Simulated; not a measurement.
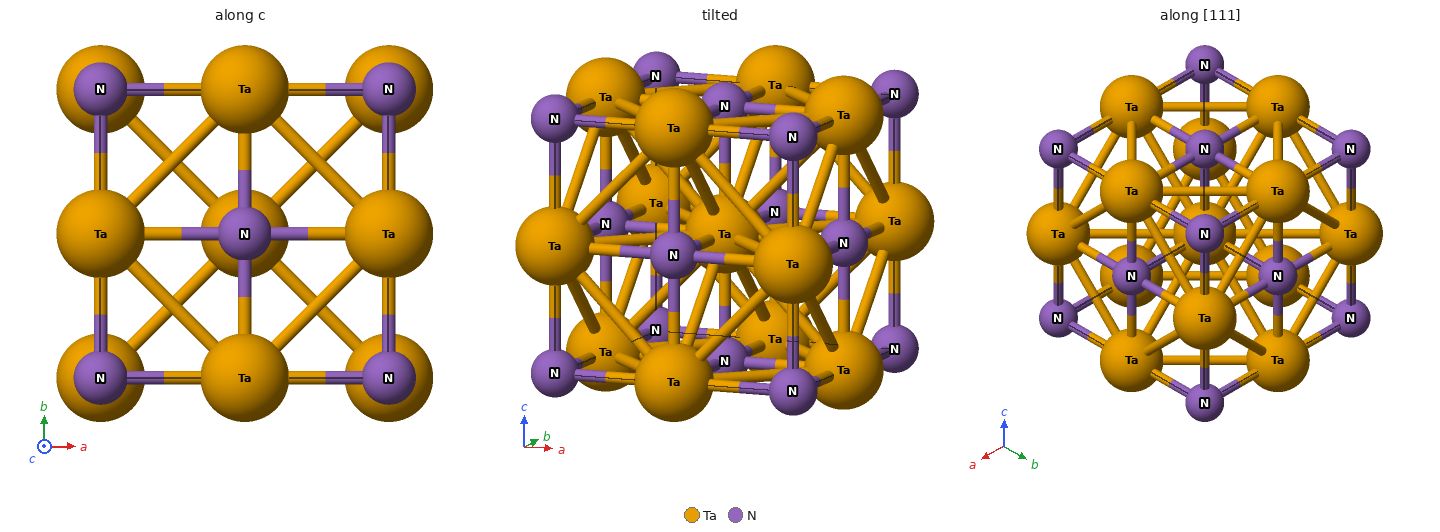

Drawn in the ball-and-stick manner and seen along the c axis, slightly off an axis and along [111]. One conventional unit cell is framed, with atoms on its boundary repeated. Cell: a = 4.306 Å, b = 4.306 Å, c = 4.306 Å, α = 90.00°, β = 90.00°, γ = 90.00°.

Notes on the structure:

- The compound is TaN.
- The atoms follow space group Fm-3m (No. 225); the Bravais lattice is face-centred cubic.
- This arrangement goes by the name rock salt (NaCl type).
- Counting shared atoms by their share gives 4 Ta, 4 N, or 8 atoms.
- Ta is linked to twelve Ta and six N (about 3.0 Å to Ta, 2.2 Å to N). N is coordinated by six Ta in an octahedral arrangement at about 2.2 Å.
- The bonds build a three-dimensional framework.

The initial geometry was a structure as deposited in the Crystallography Open Database. It was relaxed with DFT PBE, scalar-relativistic, plane waves, PAW under a constraint or pressure on the cell, so some stress remains.

At this level of theory the cell isn't at rest (compressed, at 30 GPa), so its distances can differ from those at equilibrium, the more so the softer the solid.

The PBE cell relaxation behind this (2 atoms in its input) took 23 s of wall time on one thread of Arm Neoverse V2, with a peak memory of 0.37 GiB. Command: `dft run input.yaml --threads 1 --pin off --max-ram 3072MiB --backend cpu --events-out ev --progress --plain --runs-dir out`. The host was shared, and the program was a development build.
